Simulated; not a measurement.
Run report: Mo12Si, geometry relaxation (part 1 of 2)

The run: geometry relaxation of Mo12Si (slab, 13 atoms in the cell). Method and program: DFT PBE, scalar-relativistic, plane waves, PAW, PAW set soft_1, no spin polarisation.

The structure derives from an entry of the Crystallography Open Database. The input holds or restrains some coordinates. Forces given for the steps count only the free coordinates. Figures and captions count atoms from 1; the log counts them from 0 in places.

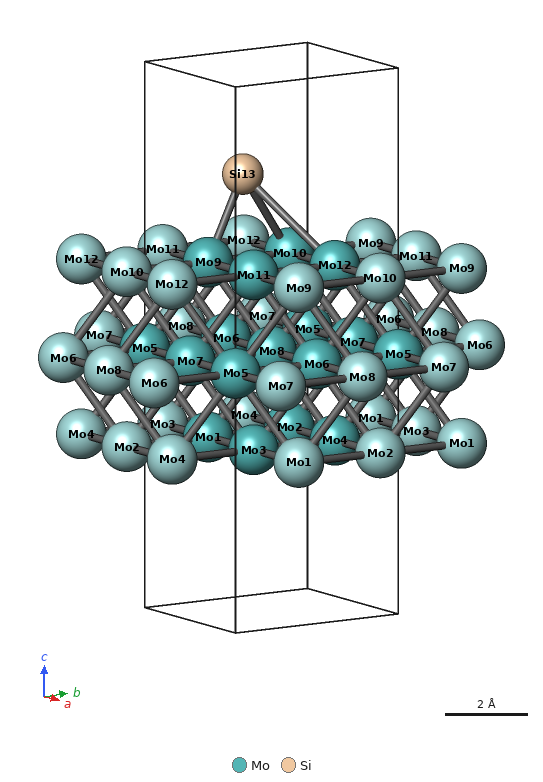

The input geometry (ball-and-stick view of the cell of the calculation, with the vacuum cut short, seen slightly off an axis; neighbours outside the cell are drawn fainter; atoms are numbered from 1 in the order of the input). An atom can appear more than once, as a periodic image.

## Results in brief

```csv
quantity,value
outcome,converged under the restraints of the input
electrons treated,172
free energy,−60098.1704 eV
"work function, top face",4.95 eV
"work function, bottom face",4.65 eV
Fermi energy,4.315 eV
gap on the k-point mesh,none (metallic)
final volume,559.62 Å³
work function (upper face),4.95 eV
"largest force (length of the vector) at the end, held atoms and coordinates included",1.427 eV/Å
hardware,"4 threads of Arm Neoverse V2, 24 GiB of memory available, shared host"
wall time,63 s (CPU time 4.1 min)
peak memory,1.7 GiB
```

## Notes

The program warns: the exchange-correlation potential is rough where the density is thin.

## Input
```yaml
crystal:
  lattice:
    - [5.4740909335, 0.0, 0.0]
    - [-1.8246969778, 5.1610224265, 0.0]
    - [0.0, 0.0, 19.8082441207]
  atoms:
    - { symbol: Mo, position: [0.25, 0.25, 0.2019361219] }
    - { symbol: Mo, position: [0.25, 0.75, 0.2019361219] }
    - { symbol: Mo, position: [0.75, 0.25, 0.2019361219] }
    - { symbol: Mo, position: [0.75, 0.75, 0.2019361219] }
    - { symbol: Mo, position: [0.0, 0.0, 0.3106875864] }
    - { symbol: Mo, position: [0.0, 0.5, 0.3106875864] }
    - { symbol: Mo, position: [0.5, 0.0, 0.3106875864] }
    - { symbol: Mo, position: [0.5, 0.5, 0.3106875864] }
    - { symbol: Mo, position: [0.25, 0.25, 0.4194336494] }
    - { symbol: Mo, position: [0.25, 0.75, 0.4194336494] }
    - { symbol: Mo, position: [0.75, 0.25, 0.4194336494] }
    - { symbol: Mo, position: [0.75, 0.75, 0.4194336494] }
    - { symbol: Si, position: [0.3333333333, 0.4166666667, 0.5277096754] }
basis:
  ecutwfc: 420
kpoints:
  mp_grid: { grid: [5, 5, 1] }
hamiltonian:
  xc: pbe
  pseudopotentials: { kind: paw, paw: { folder: soft_1 } }
scf:
  occupations: { method: gaussian, width: 0.1 }
output:
  forces: true
  eigenvalues: true
  write_density: true
  write_potential: true
  elf: true
  volumetric_format: npy
relax:
  adjacent_minimum: "off"
  f_tol: 0.025
  max_steps: 16
  constraints:
    - { sites: [0, 1, 2, 3, 4, 5, 6, 7, 8, 9, 10, 11] }
    - { sites: [12], fix: xy }
efield:
  axis: 3
  dipole_correction: true
  ramp_width: 0.04
```

Launch command:
```bash
dft run input.yaml --threads 4 --pin off --max-ram 12288MiB --backend cpu --events-out ev --progress --plain --runs-dir out
```

## Output
```
Engine: dft, aarch64-unknown-linux-gnu
Pseudopotentials: kind: paw
Pseudopotential: Mo, paw, valence charge 14, recommended cutoff 420 eV (normal), [file]
Pseudopotential: Si, paw, valence charge 4, recommended cutoff 420 eV (normal), [file]
Functional definition: PBE
  parameter kappa = 0.804
  parameter beta = 0.06672455060314922
  exchange = pbe_x(kappa = kappa, mu = beta*pi^2/3)
  correlation = pbe_c(beta = beta)
Crystal: 13 atoms, lattice volume = 559.621 Å³
Basis set: ecut = 420 eV, 10923 PW (Γ), exchange–correlation on 80×80×270 points (8 copies of the dense FFT grid, shifted against one another)
Bands: 104, of which v1, the nominal top of the filled ones, is band 86 counted from 1 (85 counted from 0)
Symmetry: 1 space group operations
Space group: P1 (ITA 1), of the structure as read, at distance tolerance 8.2e-5 Å
k-points: 13 of 25 (time reversal used)
Non-local potential: Mo, projectors of the file, l = 0: 3, l = 1: 2, l = 2: 2, l = 3: 1
Non-local potential: Si, projectors of the file, l = 0: 2, l = 1: 2, l = 2: 1
PAW form: soft (Blöchl's): semilocal exchange-correlation on the pseudo side does not see the compensation charge
PAW one-centre angular grid: Mo, 590 points (default); XC on 64 Gauss nodes
PAW one-centre angular grid: Si, 110 points (default); XC on 64 Gauss nodes
Initial density: superposition of atomic densities (neutral atoms: chi_scale 0, normalization atom)
Initial wavefunctions: pseudopotential atomic-orbital guess
Functional: x = pbe(κ = 0.804, μ = 0.2195149727645171), c = pbe(β = 0.06672455060314922)
SCF iter   1: F=—  HF=-60107.532924 eV  |F-HF|=—  |Δ(HF+E_count)|=         —  Δρ=6.09e-2  dr2=4.87e1  ethr=3.10e-3  p=-0.000 e·Å  D=-1.51e-7 V/Å  ΔV_dip=0.00 eV  dr2_dipole=2.16e0  V_vac-E_F(+/−)=6.17/6.17 eV  ⟨swp⟩=9.4  Hψ=6753  notcnv=0
efield: sawtooth ramp at fractional position 0.8448 (placed from the atoms, in the widest stretch of the axis that holds none; the zero of the levels goes with the place), width 0.0400; the density the first Hamiltonian is built on has a dipole p = -0.000 e·Å; the dipole correction subtracts the counter field D = -1.51e-7 V/Å, which shifts the + side's vacuum level by +0.00 eV against the − side's; the planar-averaged density in the ramp window peaks in size at 7.0e-7 e/Å³
preconditioner: auto → LDOS  [metal: Δε(μ)=0.019 eV  Ē_g=4.280 eV  σ=0.100 eV  W_gap=0.11  n_scr=94 (ndim 8)  ℏωp=13.7 eV  f_vac=0.528  D(μ)=15.63/eV (n_scr^D=94)  β→1.0]
SCF iter   2: F=—  HF=-60100.666052 eV  |F-HF|=—  |Δ(HF+E_count)|=    6.87e0  Δρ=3.99e-2  dr2=1.48e1  ethr=3.10e-3  p=-0.001 e·Å  D=-3.33e-4 V/Å  ΔV_dip=0.01 eV  dr2_dipole=3.31e-1  V_vac-E_F(+/−)=5.00/4.99 eV  ⟨swp⟩=3.6  Hψ=3448  notcnv=0  defer=103
SCF iter   3: F=—  HF=-60098.299966 eV  |F-HF|=—  |Δ(HF+E_count)|=    2.37e0  Δρ=8.41e-3  dr2=8.20e-1  ethr=3.10e-3  p=-0.014 e·Å  D=-4.67e-3 V/Å  ΔV_dip=0.09 eV  dr2_dipole=4.07e-5  V_vac-E_F(+/−)=5.19/5.10 eV  ⟨swp⟩=3.0  Hψ=2926  notcnv=0  defer=102
SCF iter   4: F=—  HF=-60098.166927 eV  |F-HF|=—  |Δ(HF+E_count)|=   1.33e-1  Δρ=2.37e-3  dr2=4.50e-2  ethr=4.77e-4  p=-0.032 e·Å  D=-1.02e-2 V/Å  ΔV_dip=0.20 eV  dr2_dipole=7.56e-5  V_vac-E_F(+/−)=5.05/4.85 eV  ⟨swp⟩=3.2  Hψ=2615  notcnv=0  defer=102
SCF iter   5: F=—  HF=-60098.166471 eV  |F-HF|=—  |Δ(HF+E_count)|=   4.55e-4  Δρ=9.34e-4  dr2=8.65e-3  ethr=2.62e-5  p=-0.037 e·Å  D=-1.21e-2 V/Å  ΔV_dip=0.24 eV  dr2_dipole=8.64e-5  V_vac-E_F(+/−)=4.99/4.75 eV  ⟨swp⟩=2.9  Hψ=2507  notcnv=0  defer=102
SCF iter   6: F=—  HF=-60098.167259 eV  |F-HF|=—  |Δ(HF+E_count)|=   7.88e-4  Δρ=3.56e-4  dr2=1.79e-3  ethr=5.03e-6  p=-0.041 e·Å  D=-1.33e-2 V/Å  ΔV_dip=0.26 eV  dr2_dipole=1.22e-5  V_vac-E_F(+/−)=4.97/4.70 eV  ⟨swp⟩=2.9  Hψ=2443  notcnv=0  defer=102
SCF iter   7: F=—  HF=-60098.167292 eV  |F-HF|=—  |Δ(HF+E_count)|=   3.34e-5  Δρ=1.17e-4  dr2=1.56e-4  ethr=1.04e-6  p=-0.045 e·Å  D=-1.45e-2 V/Å  ΔV_dip=0.29 eV  dr2_dipole=3.03e-5  V_vac-E_F(+/−)=4.96/4.67 eV  ⟨swp⟩=2.5  Hψ=2199  notcnv=0  defer=102
SCF iter   8: F=—  HF=-60098.167352 eV  |F-HF|=—  |Δ(HF+E_count)|=   5.98e-5  Δρ=4.82e-5  dr2=3.12e-5  ethr=9.08e-8  p=-0.047 e·Å  D=-1.51e-2 V/Å  ΔV_dip=0.30 eV  dr2_dipole=4.95e-7  V_vac-E_F(+/−)=4.96/4.66 eV  ⟨swp⟩=2.2  Hψ=1888  notcnv=0  defer=102
SCF iter   9: F=-60098.167358 eV  HF=-60098.167357 eV  |F-HF|=2.90e-7  |Δ(HF+E_count)|=   5.15e-6  Δρ=1.42e-5  dr2=2.34e-6  ethr=9.08e-9  p=-0.048 e·Å  D=-1.54e-2 V/Å  ΔV_dip=0.30 eV  dr2_dipole=6.73e-8  V_vac-E_F(+/−)=4.96/4.65 eV  ⟨swp⟩=24.0  Hψ=14292  notcnv=0
SCF 1 converged in 9 iterations: F = -60098.167358 eV  dr2 = 2.34e-6
  Residual-converged pass: ⟨swp⟩=1.1  Hψ=1405  notcnv=0  max |occ|·‖R‖ = 7.0e-9 eV (tolerance 1.0e-8 eV)  dr2=2.34e-6  dr2_onsite=2.13e-8  max |Δocc| = 6.4e-11
  greatest PAW one-centre occupation: 0.999 electrons in one spin orbital (limit 2), on the Mo atom at site 6 (counted from 0), in its partial waves of l = 0
relax step   1: F+E_penalty+E_count = -60098.16735765 eV  Δ(F+E_penalty+E_count) = +0.000e0 eV  max|allowed force component| = 2.648e-1 eV/Å  Δτ_max = 0.0000 Å  (9 SCF iters, dr2 threshold 1.56e-5 eV, accepted)
Initial density: handed on by an earlier stage of this run
Initial wavefunctions: those handed on with the density
iter 1 solved again at ethr=5.58e-6 eV; its pass at ethr=3.10e-3 eV (dr2=9.59e-3 eV) is discarded
SCF iter   1: F=—  HF=-60098.170876 eV  |F-HF|=—  |Δ(HF+E_count)|=         —  Δρ=6.44e-4  dr2=9.91e-3  ethr=5.58e-6  p=-0.048 e·Å  D=-1.54e-2 V/Å  ΔV_dip=0.30 eV  dr2_dipole=1.82e-3  V_vac-E_F(+/−)=4.96/4.66 eV  ⟨swp⟩=2.0  Hψ=3346  notcnv=0  defer=6
efield: sawtooth ramp at fractional position 0.8448 (handed on by an earlier solve), width 0.0400; the density the first Hamiltonian is built on has a dipole p = -0.048 e·Å; the dipole correction subtracts the counter field D = -1.54e-2 V/Å, which shifts the + side's vacuum level by +0.30 eV against the − side's; the planar-averaged density in the ramp window peaks in size at 5.3e-6 e/Å³
preconditioner: auto → LDOS  [metal: Δε(μ)=0.043 eV  Ē_g=3.797 eV  σ=0.100 eV  W_gap=0.23  n_scr=94 (ndim 8)  ℏωp=13.7 eV  f_vac=0.539  D(μ)=12.12/eV (n_scr^D=66)  β→1.0]
SCF iter   2: F=—  HF=-60098.170425 eV  |F-HF|=—  |Δ(HF+E_count)|=   4.51e-4  Δρ=4.90e-4  dr2=3.67e-3  ethr=5.58e-6  p=-0.047 e·Å  D=-1.52e-2 V/Å  ΔV_dip=0.30 eV  dr2_dipole=9.39e-5  V_vac-E_F(+/−)=4.95/4.65 eV  ⟨swp⟩=2.0  Hψ=1759  notcnv=0  defer=6
SCF iter   3: F=—  HF=-60098.170460 eV  |F-HF|=—  |Δ(HF+E_count)|=   3.53e-5  Δρ=1.38e-4  dr2=2.78e-4  ethr=2.14e-6  p=-0.048 e·Å  D=-1.54e-2 V/Å  ΔV_dip=0.31 eV  dr2_dipole=2.13e-6  V_vac-E_F(+/−)=4.96/4.65 eV  ⟨swp⟩=2.9  Hψ=1960  notcnv=0  defer=6
SCF iter   4: F=—  HF=-60098.170422 eV  |F-HF|=—  |Δ(HF+E_count)|=   3.85e-5  Δρ=2.17e-5  dr2=5.54e-6  ethr=1.62e-7  p=-0.047 e·Å  D=-1.54e-2 V/Å  ΔV_dip=0.30 eV  dr2_dipole=1.84e-8  V_vac-E_F(+/−)=4.96/4.65 eV  ⟨swp⟩=3.0  Hψ=2065  notcnv=0  defer=6
SCF iter   5: F=-60098.170422 eV  HF=-60098.170422 eV  |F-HF|=1.98e-7  |Δ(HF+E_count)|=   6.33e-8  Δρ=7.41e-6  dr2=6.20e-7  ethr=2.55e-9  p=-0.047 e·Å  D=-1.53e-2 V/Å  ΔV_dip=0.30 eV  dr2_dipole=4.82e-8  V_vac-E_F(+/−)=4.96/4.65 eV  ⟨swp⟩=19.2  Hψ=12890  notcnv=0
SCF 2 converged in 5 iterations: F = -60098.170422 eV  dr2 = 6.20e-7
relax step   2: F+E_penalty+E_count = -60098.17042213 eV  Δ(F+E_penalty+E_count) = -3.064e-3 eV  max|allowed force component| = 5.930e-3 eV/Å  Δτ_max = 0.0233 Å  (5 SCF iters, dr2 threshold 4.38e-6 eV, accepted)
iter 1 solved again at ethr=3.61e-10 eV; its pass at ethr=3.10e-3 eV (dr2=6.21e-7 eV) is discarded
SCF iter   1: F=—  HF=-60098.170356 eV  |F-HF|=—  |Δ(HF+E_count)|=         —  Δρ=7.45e-6  dr2=6.24e-7  ethr=3.61e-10  p=-0.047 e·Å  D=-1.53e-2 V/Å  ΔV_dip=0.30 eV  dr2_dipole=5.28e-8  V_vac-E_F(+/−)=4.96/4.65 eV  ⟨swp⟩=1.0  Hψ=3224  notcnv=0
efield: sawtooth ramp at fractional position 0.8448 (handed on by an earlier solve), width 0.0400; the density the first Hamiltonian is built on has a dipole p = -0.047 e·Å; the dipole correction subtracts the counter field D = -1.53e-2 V/Å, which shifts the + side's vacuum level by +0.30 eV against the − side's; the planar-averaged density in the ramp window peaks in size at 5.3e-6 e/Å³
preconditioner: auto → LDOS  [metal: Δε(μ)=0.042 eV  Ē_g=3.797 eV  σ=0.100 eV  W_gap=0.22  n_scr=94 (ndim 8)  ℏωp=13.7 eV  f_vac=0.539  D(μ)=12.06/eV (n_scr^D=66)  β→1.0]
SCF iter   2: F=—  HF=-60098.170423 eV  |F-HF|=—  |Δ(HF+E_count)|=   6.68e-5  Δρ=5.76e-6  dr2=3.84e-7  ethr=3.61e-10  p=-0.047 e·Å  D=-1.53e-2 V/Å  ΔV_dip=0.30 eV  dr2_dipole=1.36e-10  V_vac-E_F(+/−)=4.96/4.65 eV  ⟨swp⟩=2.0  Hψ=1741  notcnv=0
SCF iter   3: F=—  HF=-60098.170423 eV  |F-HF|=—  |Δ(HF+E_count)|=   2.87e-9  Δρ=3.80e-6  dr2=1.79e-7  ethr=2.23e-10  p=-0.047 e·Å  D=-1.53e-2 V/Å  ΔV_dip=0.30 eV  dr2_dipole=6.41e-10  V_vac-E_F(+/−)=4.96/4.65 eV  ⟨swp⟩=2.7  Hψ=2436  notcnv=0
SCF iter   4: F=-60098.170423 eV  HF=-60098.170423 eV  |F-HF|=1.95e-8  |Δ(HF+E_count)|=   4.58e-9  Δρ=1.37e-6  dr2=2.54e-8  ethr=5.81e-11  p=-0.047 e·Å  D=-1.53e-2 V/Å  ΔV_dip=0.30 eV  dr2_dipole=7.82e-10  V_vac-E_F(+/−)=4.96/4.65 eV  ⟨swp⟩=10.4  Hψ=9570  notcnv=0
SCF 3 converged in 4 iterations: F = -60098.170423 eV  dr2 = 2.54e-8
relax step   3: F+E_penalty+E_count = -60098.17042251 eV  Δ(F+E_penalty+E_count) = -3.789e-7 eV  max|allowed force component| = 5.962e-3 eV/Å  Δτ_max = 0.0000 Å  (4 SCF iters, accepted)
```

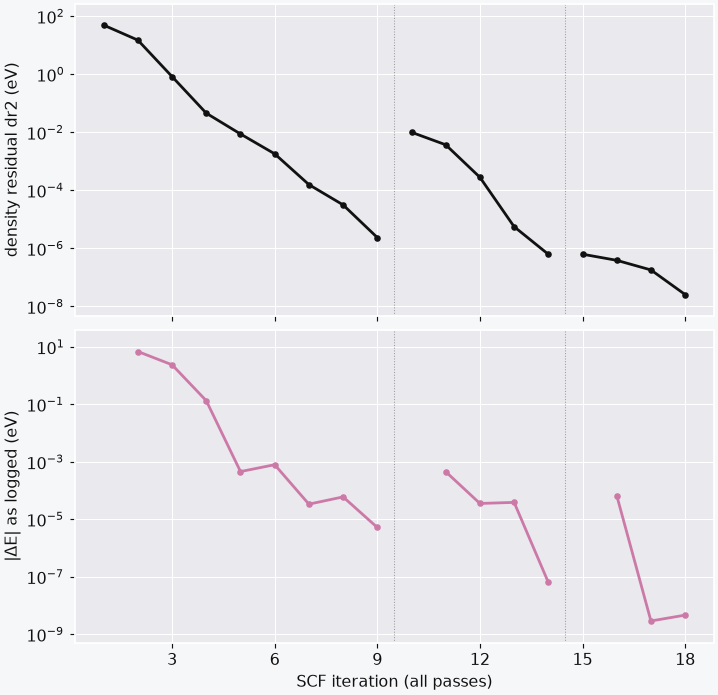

Convergence of the self-consistent field: density residual dr2 and size of the energy change against the SCF iteration. The dotted lines part the SCF passes of the relaxation: geometry steps, rejected trials and re-solves on a re-selected basis. The passes take 9, 5 and 4 iterations.

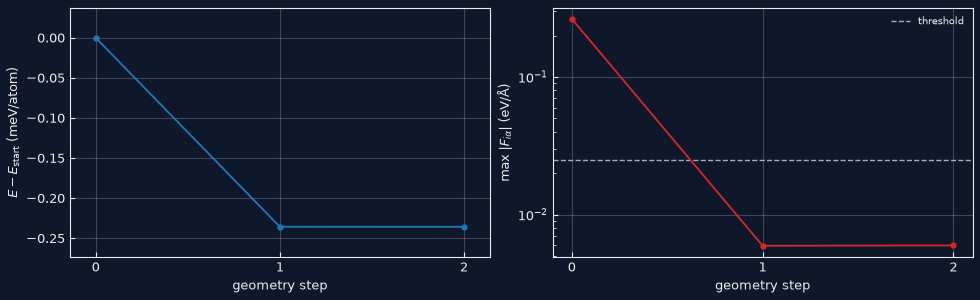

Progress of the restrained relaxation, step by step (the first geometry is step 0 here and step 1 in the log).

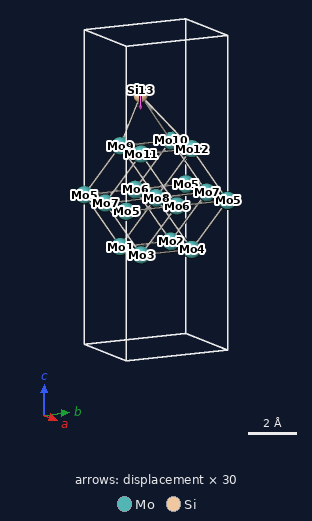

The starting structure with the displacements as pink arrows, magnified 30 times (ball-and-stick view of the cell of the calculation, with the vacuum cut short, seen slightly off an axis). Si13 moves most: 0.023 Å. Mo stays in place. The cell stays as it was. Distances before and after: Mo9–Si13 2.316 → 2.294 Å, Mo10–Si13 2.948 → 2.931 Å, Mo12–Si13 3.218 → 3.203 Å. Over 2 geometry steps the energy falls by 0.2 meV per atom. The largest force component goes from 0.26 to 0.006 eV/Å. (Atoms are counted from 1 in the order of the input.)

```
WARN: The output density's exchange-correlation potential varies sharply where the density is thin. Do not read a vacuum level from v_tot or v_xc, or from such a field of the output density. On a cell that repeats whose density bears no net charge and no dipole along the vacuum's axis use v_es (v_loc + v_h of the components); under efield.dipole_correction with no amplitude use v_es + v_field, which holds any external_charges[].barrier, or the levels of the report's work_function block, which leave it out; under a non-zero efield.amplitude the vacuum is tilted and has no level; on a cell that repeats and bears such a dipole with no correction it is tilted too, and efield.dipole_correction with no amplitude gives each side of its ramp a level where efield: is served; in a cell that repeats whose density bears a net charge (total_charge, or a fill off its count) it is curved and has none; of a slab under crystal.periodic whose density bears no net charge use v_es, which has a level on each side, short of where the two are joined; of another it falls or rises all the way out and has none; of a slab beside external_charges read slab_vacuum_level instead, which it has where they leave it neutral. The grid or the basis barely resolves most such structure, and the values can differ between equally converged runs; as a rule a tighter scf.convergence.dr2_threshold does not remove it. Where the density itself ripples (under the LDA too) a higher basis.ecutwfc lessens it. The files hold the spikes' plane waves up to the density's cutoff. Files: v_tot_of_output_density and the like, and their columns of v_z.tsv (output.write_potential); v_xc_of_output_density and the like, and their columns of v_comp_z.tsv (output.write_potential_components). Measured: with its Gaussian average of σ = 0.25 Å subtracted twice, the exchange-correlation potential is over 0.1 eV at 279 of the grid points where the equally averaged density (valence and model cores) is under 1e-3 e/Å³, and 0.268 eV at the most among them, at an averaged density of 9.9e-4 e/Å³. The input density's (outcome.potential() and, of a run that writes arrays, v_tot and v_xc) is over 0.1 eV, so measured, at 146 points of its own thin density, 0.268 eV at the most. See output.write_potential in the manual, Limitations
SCF converged after 4 iterations
Free energy (F): -60098.170423 eV
Harris-Foulkes:  -60098.170423 eV  (|F-HF|=1.95e-8)
Internal energy: -60098.110115 eV  (E = F + TS)
E sigma→0 (E₀):  -60098.140269 eV
```
